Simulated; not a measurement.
# Hf3Te2: Se on a Te site, part 2 of 3

Aim: put Se on a Te site into a supercell of Hf3Te2 (I4/mmm host), relax it, and see where its spin, its levels and any extra charge sit.

DFT PBE, scalar-relativistic, plane waves, PAW. The steps go on from the part before.

## Step 4: The neutral defect

Contents of input.yaml:

```yaml
crystal:
  lattice:
    - [-7.367304, -7.367304, 1.0e-06]
    - [5.525478, -1.841826, -9.358436]
    - [9.20913, -5.525478, 9.358435]
  atoms:
    - { symbol: Hf, position: [0.8513585175, 0.2918421451, 0.108878256], spin: 0.2 }
    - { symbol: Hf, position: [0.6838836236, 0.9558667676, 0.7732633493] }
    - { symbol: Hf, position: [0.5165586047, 0.6210125275, 0.4399012401] }
    - { symbol: Hf, position: [0.8498522394, 0.7881190998, 0.6060028185] }
    - { symbol: Hf, position: [0.686926449, 0.454145263, 0.2732554604], spin: 0.2 }
    - { symbol: Hf, position: [0.3499258801, 0.2876093941, 0.1070991817] }
    - { symbol: Hf, position: [0.1833620326, 0.9546972746, 0.7724625417] }
    - { symbol: Hf, position: [0.5168850524, 0.122258536, 0.9398468811] }
    - { symbol: Hf, position: [0.3501351685, 0.7882288159, 0.6056616637] }
    - { symbol: Hf, position: [0.0151819717, 0.6192817663, 0.4362229069], spin: 0.2 }
    - { symbol: Hf, position: [0.1802371214, 0.4544394856, 0.2735182522], spin: 0.2 }
    - { symbol: Hf, position: [0.0174459688, 0.1226161899, 0.9403160287] }
    - { symbol: Hf, position: [0.9834313154, 0.8794443836, 0.0597750197] }
    - { symbol: Hf, position: [0.8174168523, 0.5462815878, 0.7265547779] }
    - { symbol: Hf, position: [0.9829763518, 0.3774068166, 0.5597486294] }
    - { symbol: Hf, position: [0.6507725468, 0.2116707049, 0.3932678705] }
    - { symbol: Hf, position: [0.4837269166, 0.878853955, 0.0593805334] }
    - { symbol: Hf, position: [0.8167825091, 0.0441887491, 0.2269625161] }
    - { symbol: Hf, position: [0.6504861303, 0.713285237, 0.8929296361] }
    - { symbol: Hf, position: [0.3166233203, 0.5456696561, 0.7261409662] }
    - { symbol: Hf, position: [0.1499921523, 0.2114875905, 0.3934472533] }
    - { symbol: Hf, position: [0.4833320815, 0.3790471786, 0.5596690128] }
    - { symbol: Hf, position: [0.3169092708, 0.0458147985, 0.2261570829] }
    - { symbol: Hf, position: [0.1502529432, 0.712928649, 0.8919870544] }
    - { symbol: Hf, position: [0.9171145569, 0.8348856857, 0.8338200345], spin: -0.13 }
    - { symbol: Hf, position: [0.7501572781, 0.5002107876, 0.4998072863], spin: -0.13 }
    - { symbol: Hf, position: [0.5838543439, 0.1668196481, 0.1665725539], spin: -0.13 }
    - { symbol: Hf, position: [0.9164266329, 0.3273199638, 0.3345843492], spin: 0.12 }
    - { symbol: Hf, position: [0.7505298218, 0.0007282693, 0.0002983919], spin: 0.15 }
    - { symbol: Hf, position: [0.4169770997, 0.8334611431, 0.8324371859], spin: -0.14 }
    - { symbol: Hf, position: [0.2490106901, 0.4997817293, 0.4997065763], spin: -0.14 }
    - { symbol: Hf, position: [0.5837562117, 0.6684883191, 0.6665659199], spin: 0.14 }
    - { symbol: Hf, position: [0.417216942, 0.333548144, 0.3333190138], spin: 0.13 }
    - { symbol: Hf, position: [0.0830802535, 0.1678788708, 0.1678332103], spin: -0.14 }
    - { symbol: Hf, position: [0.2500852134, 0.0004854871, -0.00125388], spin: 0.13 }
    - { symbol: Hf, position: [0.0831747628, 0.6652294683, 0.6644819709], spin: 0.13 }
    - { symbol: Se, position: [0.942666112, 0.5289473868, 0.2360933922], spin: 0.2 }
    - { symbol: Te, position: [0.7797016762, 0.2190578953, 0.8934990339] }
    - { symbol: Te, position: [0.9458472789, 0.0514695812, 0.7252396836] }
    - { symbol: Te, position: [0.612397396, 0.8849317555, 0.5577612949] }
    - { symbol: Te, position: [0.4455863525, 0.5498827521, 0.2258316628] }
    - { symbol: Te, position: [0.7788937774, 0.7173264703, 0.3903945349] }
    - { symbol: Te, position: [0.6130007243, 0.3858686457, 0.0589018341] }
    - { symbol: Te, position: [0.2791781346, 0.218762745, 0.8918226762] }
    - { symbol: Te, position: [0.1112365898, 0.8823982742, 0.5569771405] }
    - { symbol: Te, position: [0.4455342565, 0.0512053417, 0.7248920521] }
    - { symbol: Te, position: [0.2777632769, 0.7174541737, 0.3904477652] }
    - { symbol: Te, position: [0.1120214524, 0.3863254307, 0.0593406539] }
    - { symbol: Te, position: [0.8886808077, 0.6167707454, 0.9413054199] }
    - { symbol: Te, position: [0.721251022, 0.2828574389, 0.6081258153] }
    - { symbol: Te, position: [0.5543147802, 0.9488680581, 0.2741661423] }
    - { symbol: Te, position: [0.887624548, 0.1130599584, 0.4424040773] }
    - { symbol: Te, position: [0.7213692548, 0.781940967, 0.1077100957] }
    - { symbol: Te, position: [0.3880541708, 0.6161949028, 0.9405701595] }
    - { symbol: Te, position: [0.2216171892, 0.2823079936, 0.6080801172] }
    - { symbol: Te, position: [0.5552886076, 0.450496504, 0.7743056372] }
    - { symbol: Te, position: [0.3884670328, 0.1159429924, 0.4410207448] }
    - { symbol: Te, position: [0.0550175948, 0.948549812, 0.2744737176] }
    - { symbol: Te, position: [0.2210536662, 0.7825509992, 0.1067803471] }
    - { symbol: Te, position: [0.0546526363, 0.4493760337, 0.7742534193] }
magnetization:
  spin_polarized: true
basis:
  ecutwfc: 420
  fft_grid_basis: typed
kpoints:
  mp_grid: { grid: [1, 1, 1] }
hamiltonian:
  xc: pbe
  pseudopotentials: { kind: paw }
scf:
  occupations: { method: gaussian, width: 0.05 }
output:
  forces: true
  stress: false
  eigenvalues: true
  bader: true
  write_density: true
  volumetric_format: npy
  populations: true
```

Started as:

```bash
$ dft run input.yaml --threads 8 --pin off --max-ram 16384MiB --backend cpu --events-out ev --progress --plain --runs-dir out
```

Standard output:

```text
Warning: RAYON_NUM_THREADS=8 ignored (pool sized by the plan → 8); use --threads N
Engine: dft, x86_64-unknown-linux-gnu
Pseudopotentials: kind: paw
Pseudopotential: Hf, paw, valence charge 26, recommended cutoff 420 eV (normal), Hf.paw
Pseudopotential: Se, paw, valence charge 16, recommended cutoff 420 eV (normal), Se.paw
Pseudopotential: Te, paw, valence charge 16, recommended cutoff 420 eV (normal), Te.paw
Functional definition: PBE
  parameter kappa = 0.804
  parameter beta = 0.06672455060314922
  exchange = pbe_x(kappa = kappa, mu = beta*pi^2/3)
  correlation = pbe_c(beta = beta)
Crystal: 60 atoms, lattice volume = 1523.848 Å³
Basis set: ecut = 420 eV, 29829 PW (Γ), exchange–correlation on 144×150×192 points (8 copies of the dense FFT grid, shifted against one another)
Bands: 794, of which v1, the nominal top of the filled ones, is band 660 counted from 1 (659 counted from 0)
Symmetry: 1 space group operations
Space group: P1 (ITA 1), of the structure as read, at distance tolerance 1.2e-4 Å
Magnetic group: BNS 1.1 (UNI 1), of the structure as read, at distance tolerance 1.2e-4 Å
k-points: 1
Non-local potential: Hf, projectors of the file, l = 0: 3, l = 1: 2, l = 2: 2, l = 3: 3
Non-local potential: Se, projectors of the file, l = 0: 2, l = 1: 2, l = 2: 3, l = 3: 1
Non-local potential: Te, projectors of the file, l = 0: 2, l = 1: 2, l = 2: 2, l = 3: 2
PAW form: soft (Blöchl's): semilocal exchange-correlation on the pseudo side does not see the compensation charge
PAW one-centre angular grid: Hf, 590 points (default); XC on 64 Gauss nodes
PAW one-centre angular grid: Se, 590 points (default); XC on 64 Gauss nodes
PAW one-centre angular grid: Te, 590 points (default); XC on 64 Gauss nodes
Initial density: superposition of atomic densities (chi_scale 0.1, normalization cell, long waves kept (reshape's long-wave potential 0.83 eV rms))
Starting moments: Σ|m| = 2.61 μB on 17 of 60 sites
Initial wavefunctions: pseudopotential atomic-orbital guess
Functional: x = pbe(κ = 0.804, μ = 0.2195149727645171), c = pbe(β = 0.06672455060314922)
SCF iter   1: F=—  HF=-732195.161575 eV  |F-HF|=—  |Δ(HF+E_count)|=         —  Δρ=4.91e-2 (↑4.91e-2 ↓4.88e-2)  dr2=1.84e3  dr2_m=3.49e-2  M=0.180 μB ∫|m|=0.482 μB  β_m=0.30  ethr=3.10e-3  ⟨swp⟩=7.0  Hψ=5286  notcnv=0
Mixer restart at iter 1: flushing history
preconditioner: auto → Resta (q_TF=auto, 2.664 Å⁻¹)  ε∞=3.5  [insulator: Δε(μ)=0.054 eV  Ē_g=21.230 eV  σ=0.050 eV  W_gap=0.56  n_scr=484 (ndim 8)  ℏωp=33.5 eV  f_vac=0.050  D(μ)=29.54/eV (n_scr^D=166)  ε∞_Penn≈3.5]
spin=Collinear: Resta preconditioning applied to the charge; magnetization (m = ρ↑ − ρ↓) channel mixes plain (no charge-response kernel on spin).
SCF iter   2: F=—  HF=-732019.867709 eV  |F-HF|=—  |Δ(HF+E_count)|=    1.75e2  Δρ=1.30e-2 (↑1.29e-2 ↓1.30e-2)  dr2=4.49e1  dr2_m=1.69e-2  M=0.235 μB ∫|m|=0.589 μB  β_m=0.32  ethr=3.10e-3  ⟨swp⟩=4.0  Hψ=3262  notcnv=0  defer=242
[... 1 line left out ...]
spin=Collinear: Kerker preconditioning applied to the charge; magnetization (m = ρ↑ − ρ↓) channel mixes plain (no charge-response kernel on spin).
[... 25 lines left out ...]
iteration 25: the SCF's residuals had fallen too slowly under its mixing. It goes on by minimising its free energy, and can end on another state than longer mixing would; under `scf.algorithm: density_mixing` no SCF does so, but by `scf.convergence.dm_fallback`
[... 2 lines left out ...]
SCF iter  28: F=—  HF=-732014.433384 eV  |F-HF|=—  |Δ(HF+E_count)|=   1.97e-7  Δρ=8.10e-7 (↑8.10e-7 ↓6.83e-7)  dr2=2.54e-7  dr2_m=2.22e-9  M=-0.021 μB ∫|m|=4.966 μB  ethr=1.52e-10  ⟨swp⟩=1.0  Hψ=3184  notcnv=0
SCF iter  29: F=-732014.433384 eV  HF=-732014.433384 eV  |F-HF|=2.62e-8  |Δ(HF+E_count)|=   5.01e-9  Δρ=2.56e-7 (↑2.39e-7 ↓2.56e-7)  dr2=2.75e-8  dr2_m=2.00e-10  M=-0.021 μB ∫|m|=4.966 μB  ethr=7.58e-12  ⟨swp⟩=2.0  Hψ=4452  notcnv=0
SCF iter  30: F=-732014.433384 eV  HF=-732014.433384 eV  |F-HF|=2.61e-8  |Δ(HF+E_count)|=  1.16e-10  Δρ=2.56e-7 (↑2.38e-7 ↓2.56e-7)  dr2=2.75e-8  dr2_m=1.98e-10  M=-0.021 μB ∫|m|=4.966 μB  ethr=2.08e-12  ⟨swp⟩=2.0  Hψ=4129  notcnv=0
SCF 1 converged in 30 iterations: F = -732014.433384 eV  dr2 = 2.75e-8
SCF converged after 30 iterations
Stability not told: the SCF's own minimisation came to no verdict on its close, and a probe of this close did not settle it; the lowest value that the minimisation read is 3.8e-1 (residual 2.0e-1): no lower mode is shown, and none is ruled out
Magnetization: -0.0205 μB (659.9897 up, 660.0103 down)
Absolute magnetization: 5.0247 μB (∫|ρ↑−ρ↓|, with the PAW one-centre terms)
Spin contamination: 1.6383 ħ² per cell (⟨S²⟩ above its minimum at these occupations)
Per-site moments (μB) at R_I (Å): [(-0.006648559355553551, 1.1382673876555163), (-0.016086282501076302, 1.209338957052217), (-0.03094376173176567, 1.2064658318515884), (0.021989091410536322, 1.2088050806189254), (0.017585112481105114, 1.143510933574585), (-0.033843877322856486, 1.2084256344203612), (-0.022974865179413044, 1.209365671912086), (0.02170586317171536, 1.2090391635809963), (0.017195528377187404, 1.2087623545058521), (-0.010589990164231757, 1.1362518188586708), (0.011037967217895659, 1.1455030291240051), (0.018240414604121995, 1.2090153244398925), (0.018125793915066708, 1.2093631898719046), (0.018552764167495725, 1.209051943009882), (-0.020329895209045195, 1.2085451433182701), (0.01899922695971527, 1.2100087546395688), (0.01792862850839121, 1.2100040833908228), (-0.016914796389722427, 1.2088095697772607), (-0.01984176169434991, 1.2101001369620383), (0.01517879262924019, 1.2083910132756233), (0.014782627861238058, 1.2095699392179036), (-0.014284966651878436, 1.2096814524499984), (-0.015883154532406525, 1.2100667849771651), (-0.024035698127135924, 1.2103149810440161), (-0.13066027923081835, 1.2552719980340046), (-0.1269196631707399, 1.2572298385536915), (-0.12872812560859426, 1.2567618375188025), (0.11568299798750276, 1.1586080527094174), (0.145683396295548, 1.2551665975015942), (-0.1368531172047236, 1.2557526100650926), (-0.14158956810706125, 1.2578871308075186), (0.1364872891852003, 1.2555974262112057), (0.1336791561062577, 1.2500809302542255), (-0.13739296547029095, 1.258425342778133), (0.12801225716986486, 1.2554377262063992), (0.1343328049306064, 1.2533670521192322), (0.0015599969531558842, 1.1362518188586708), (0.0012928976598594179, 1.2090153244398925), (-0.0011781902878369944, 1.209338957052217), (0.0011191827363698373, 1.2100798415749885), (0.0013803706518760747, 1.2064658318515884), (-0.001426615281980274, 1.2070801075167867), (-0.0014775861818438225, 1.2074069068690851), (0.0012477056168968144, 1.2100165195211048), (0.0014146656820688778, 1.2087623545058521), (-0.0013973562276689076, 1.2095752980120653), (-0.0012336409781215356, 1.2075622967610355), (-0.0012344459365204545, 1.2067479481563026), (-0.001509467082719292, 1.2093631898719046), (-0.001291594108033205, 1.2085451433182701), (-0.001307656147391616, 1.2088095697772607), (0.0014257350443994982, 1.2132754625055973), (0.0010828786149429067, 1.2093991129968917), (-0.001325468541327319, 1.2083910132756233), (-0.0012426067860622418, 1.2095699392179036), (0.0014308096455496384, 1.2093726737865047), (0.002023673214177527, 1.2099650128648631), (-0.0013756869767973332, 1.2092548738467976), (0.0013231135769993557, 1.2099340560322986), (0.0013775963239256942, 1.2090227334676837)]
Free energy (F): -732014.433384 eV
Harris-Foulkes:  -732014.433384 eV  (|F-HF|=2.61e-8)
Internal energy: -732014.381855 eV  (E = F + TS)
E sigma→0 (E₀):  -732014.407619 eV
Entropy (-TS):   -0.051529 eV (-0.859 meV/atom)
Fermi energy:    15.313409 eV
--- Per-component energies (eV) ---
  E_band       = -6945.510607
  E_kinetic    = 19536.409072
  E_local      = -292461.726924  (includes V_loc(G=0)·N_el)
  E_nonlocal   = -52531.273020
  E_hartree    = 143932.280844
  E_xc         = -13772.541552
  E_vxc        = -12090.668877  (∫ρ·V_xc dr)
  E_paw        = -358526.459026  (= ΣΔE_a)
  E_vpaw       = 42737.193784  (= ΣTr[D̂ρ^β])
  E_aug_tail   = -0.004750  (compensation charges beyond the density's cutoff)
  E_ewald      = -178191.066499
  E_smearing   = -0.051529  (= −TS)
  E_closure    = 0.000000  (closes the sum)
  Σ components = -732014.433384   (vs F -732014.433384, Δ=0.00e0)
--- Forces (eV/Å), atoms counted from 1 ---
  atom   1  Hf     0.00701486    -0.00457857    -0.00051646
  atom   2  Hf    -0.00346558     0.00615628     0.00188865
  atom   3  Hf    -0.00901708     0.00639512     0.00246940
  atom   4  Hf     0.00173611     0.00461237     0.00725532
  atom   5  Hf     0.00565269     0.00299538     0.00677782
  atom   6  Hf     0.00940198    -0.00876640     0.00907139
  atom   7  Hf     0.00770919    -0.00498378     0.00663368
  atom   8  Hf     0.00257315     0.00232661     0.00222886
  atom   9  Hf     0.00078835     0.00108702     0.00147289
  atom  10  Hf     0.00371702    -0.00429745    -0.00159342
  atom  11  Hf    -0.00799954     0.00578989     0.00659171
  atom  12  Hf    -0.00492797     0.00236804     0.00356436
  atom  13  Hf    -0.00485633     0.00340019    -0.00219289
  atom  14  Hf    -0.00470870    -0.00113739    -0.00236745
  atom  15  Hf     0.00460505    -0.00551440    -0.00149830
  atom  16  Hf    -0.00539564    -0.00575517    -0.00604449
  atom  17  Hf    -0.00096868    -0.00149841    -0.00052330
  atom  18  Hf    -0.00076975    -0.00104616    -0.00129216
  atom  19  Hf    -0.00155980     0.00038037    -0.00461418
  atom  20  Hf     0.00318514    -0.00111714    -0.00114169
  atom  21  Hf    -0.00163517     0.00536762    -0.01119542
  atom  22  Hf    -0.00336477     0.00017259     0.00226222
  atom  23  Hf     0.00240284    -0.00438169     0.00064044
  atom  24  Hf     0.00388990    -0.00647644    -0.00858913
  atom  25  Hf     0.02550034    -0.01696271     0.00106974
  atom  26  Hf    -0.00413777    -0.00885368    -0.00214140
  atom  27  Hf    -0.00863746    -0.00334204    -0.00120154
  atom  28  Hf    -0.01195228     0.01504956    -0.02888672
  atom  29  Hf    -0.00060950    -0.00381084     0.00848577
  atom  30  Hf    -0.01530442     0.00926889     0.00376544
  atom  31  Hf     0.01440847    -0.00271176    -0.00003026
  atom  32  Hf     0.03030073    -0.01565897    -0.00310169
  atom  33  Hf     0.00652218     0.01351878    -0.00395216
  atom  34  Hf     0.02602421    -0.01626706     0.00057132
  atom  35  Hf    -0.02865276     0.02989118    -0.00106625
  atom  36  Hf    -0.03370540     0.01277350     0.00786763
  atom  37  Se    -0.00048267    -0.00222023     0.00242735
  atom  38  Te    -0.00490945     0.00711802    -0.00737151
  atom  39  Te     0.00159596     0.00090842    -0.00307851
  atom  40  Te    -0.00140734    -0.00062356    -0.00378625
  atom  41  Te    -0.00591038    -0.00420226     0.00119957
  atom  42  Te     0.00003822     0.00733650    -0.00014083
  atom  43  Te     0.00072863     0.00227126     0.00015186
  atom  44  Te     0.00045997    -0.00245919    -0.00419244
  atom  45  Te     0.00443261    -0.00275761    -0.00440554
  atom  46  Te    -0.00025365     0.00008561    -0.00309330
  atom  47  Te    -0.00057170    -0.00218783    -0.00028296
  atom  48  Te    -0.00307513    -0.00287237    -0.00209500
  atom  49  Te     0.00108573    -0.00036805    -0.00044928
  atom  50  Te     0.00217940     0.00057850     0.00345997
  atom  51  Te    -0.00057474     0.00185658     0.00203684
  atom  52  Te     0.00330608     0.00108929     0.01069471
  atom  53  Te     0.00307713     0.00007053     0.00309701
  atom  54  Te     0.00124952     0.00192654     0.00078227
  atom  55  Te    -0.00079270    -0.00051321     0.00542743
  atom  56  Te    -0.00064534    -0.00246857     0.00087177
  atom  57  Te    -0.00335511    -0.00594246     0.00152253
  atom  58  Te    -0.00266885    -0.00062514     0.00310657
  atom  59  Te     0.00053099    -0.00214139     0.00075588
  atom  60  Te     0.00219314     0.00175757     0.00269573
  max |Σ_I F_I| component: 1.03e-5 eV/Å
--- Band table (eV) ---
[... 2 lines left out ...]
--- Löwdin populations: 60 sites ---
  site symbol       q [e]    m [muB]
     0     Hf     25.8146    -0.0220
     1     Hf     25.8631    -0.0364
     2     Hf     25.8637    -0.0629
     3     Hf     25.8648     0.0460
     4     Hf     25.8152     0.0426
     5     Hf     25.8628    -0.0674
     6     Hf     25.8629    -0.0474
     7     Hf     25.8647     0.0456
     8     Hf     25.8661     0.0377
     9     Hf     25.8156    -0.0292
    10     Hf     25.8163     0.0290
    11     Hf     25.8659     0.0395
    12     Hf     25.8630     0.0385
    13     Hf     25.8657     0.0389
    14     Hf     25.8705    -0.0435
    15     Hf     25.8725     0.0399
    16     Hf     25.8656     0.0385
    17     Hf     25.8720    -0.0379
    18     Hf     25.8695    -0.0431
    19     Hf     25.8686     0.0337
    20     Hf     25.8732     0.0332
    21     Hf     25.8632    -0.0321
    22     Hf     25.8627    -0.0346
    23     Hf     25.8693    -0.0500
    24     Hf     25.8570    -0.2021
    25     Hf     25.8562    -0.1955
    26     Hf     25.8543    -0.1983
    27     Hf     25.8438     0.2076
    28     Hf     25.8514     0.2261
    29     Hf     25.8548    -0.2116
    30     Hf     25.8550    -0.2178
    31     Hf     25.8553     0.2110
    32     Hf     25.8521     0.2095
    33     Hf     25.8560    -0.2110
    34     Hf     25.8581     0.1981
    35     Hf     25.8521     0.2091
    36     Se     16.2109     0.0022
    37     Te     16.0209     0.0018
    38     Te     16.0210    -0.0014
    39     Te     16.0236     0.0015
    40     Te     16.0175     0.0018
    41     Te     16.0293    -0.0022
    42     Te     16.0301    -0.0024
    43     Te     16.0245     0.0018
    44     Te     16.0195     0.0021
    45     Te     16.0210    -0.0019
    46     Te     16.0295    -0.0020
    47     Te     16.0297    -0.0019
    48     Te     16.0193    -0.0024
    49     Te     16.0201    -0.0018
    50     Te     16.0181    -0.0018
    51     Te     16.0159     0.0016
    52     Te     16.0191     0.0012
    53     Te     16.0175    -0.0019
    54     Te     16.0202    -0.0016
    55     Te     16.0194     0.0021
    56     Te     16.0171     0.0031
    57     Te     16.0207    -0.0019
    58     Te     16.0223     0.0022
    59     Te     16.0173     0.0018
  spilling = 0.003377 (of n_electrons = 1320.000000)
--- Bader charges: 60 sites ---
  site symbol  charge [e]  shift [e]    m [muB]
     0     Hf      0.7779     0.0002    -0.0132
     1     Hf      0.7197     0.0001    -0.0258
     2     Hf      0.7160     0.0001    -0.0485
     3     Hf      0.7227     0.0001     0.0348
     4     Hf      0.7589     0.0002     0.0306
     5     Hf      0.7129     0.0001    -0.0529
     6     Hf      0.7184     0.0001    -0.0365
     7     Hf      0.7250     0.0001     0.0346
     8     Hf      0.7223     0.0001     0.0275
     9     Hf      0.7783     0.0002    -0.0199
    10     Hf      0.7574     0.0002     0.0193
    11     Hf      0.7229     0.0001     0.0292
    12     Hf      0.7231     0.0001     0.0291
    13     Hf      0.7246     0.0001     0.0298
    14     Hf      0.7268     0.0001    -0.0325
    15     Hf      0.7226     0.0001     0.0301
    16     Hf      0.7256     0.0001     0.0289
    17     Hf      0.7254     0.0001    -0.0271
    18     Hf      0.7161     0.0001    -0.0311
    19     Hf      0.7224     0.0001     0.0245
    20     Hf      0.7200     0.0001     0.0237
    21     Hf      0.7240     0.0001    -0.0237
    22     Hf      0.7214     0.0001    -0.0262
    23     Hf      0.7178     0.0001    -0.0378
    24     Hf      0.5502     0.0000    -0.1817
    25     Hf      0.5440     0.0000    -0.1759
    26     Hf      0.5467     0.0000    -0.1784
    27     Hf      0.5839     0.0001     0.1872
    28     Hf      0.5450     0.0000     0.2029
    29     Hf      0.5531     0.0000    -0.1900
    30     Hf      0.5404     0.0000    -0.1958
    31     Hf      0.5505     0.0000     0.1893
    32     Hf      0.5597     0.0000     0.1866
    33     Hf      0.5420     0.0000    -0.1899
    34     Hf      0.5477     0.0000     0.1774
    35     Hf      0.5527     0.0000     0.1873
    36     Se     -1.1892     0.0005     0.0132
    37     Te     -1.0009     0.0001     0.0133
    38     Te     -1.0002     0.0001    -0.0108
    39     Te     -0.9974     0.0001     0.0085
    40     Te     -0.9999     0.0001     0.0058
    41     Te     -0.9982     0.0001    -0.0101
    42     Te     -0.9981     0.0001    -0.0102
    43     Te     -0.9989     0.0001     0.0080
    44     Te     -1.0023     0.0001     0.0127
    45     Te     -1.0001     0.0001    -0.0115
    46     Te     -0.9975     0.0001    -0.0111
    47     Te     -0.9963     0.0001    -0.0110
    48     Te     -0.9940     0.0001    -0.0112
    49     Te     -0.9967     0.0001    -0.0107
    50     Te     -0.9965     0.0001    -0.0111
    51     Te     -0.9885     0.0001     0.0084
    52     Te     -0.9917     0.0001     0.0084
    53     Te     -0.9949     0.0001    -0.0113
    54     Te     -0.9951     0.0001    -0.0101
    55     Te     -0.9978     0.0001     0.0112
    56     Te     -0.9959     0.0001     0.0147
    57     Te     -0.9959     0.0001    -0.0103
    58     Te     -0.9963     0.0001     0.0109
    59     Te     -0.9956     0.0001     0.0082
  estimated error of the sums over rays = 9.9e-4 e
```

Wall time 6.8 min (8 threads of Intel Xeon Platinum 8488C (Sapphire Rapids), shared host); peak memory 7.3 GiB.

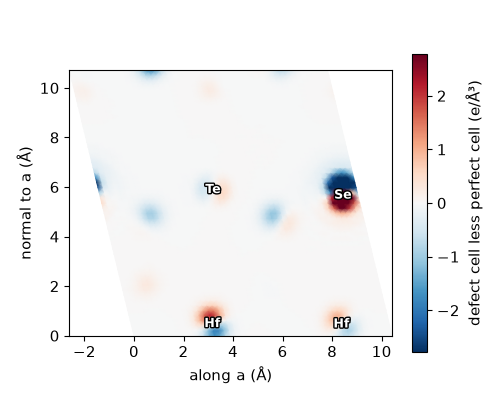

Density of the defect cell less that of the perfect one in a lattice plane of the grid's cell (edges 10.42 and 11.02 Å, at 0.226 of the third edge), which holds Hf and Se and Te; moved atoms show as pairs of gain and loss.

(Part 2 of 3 ends here.)
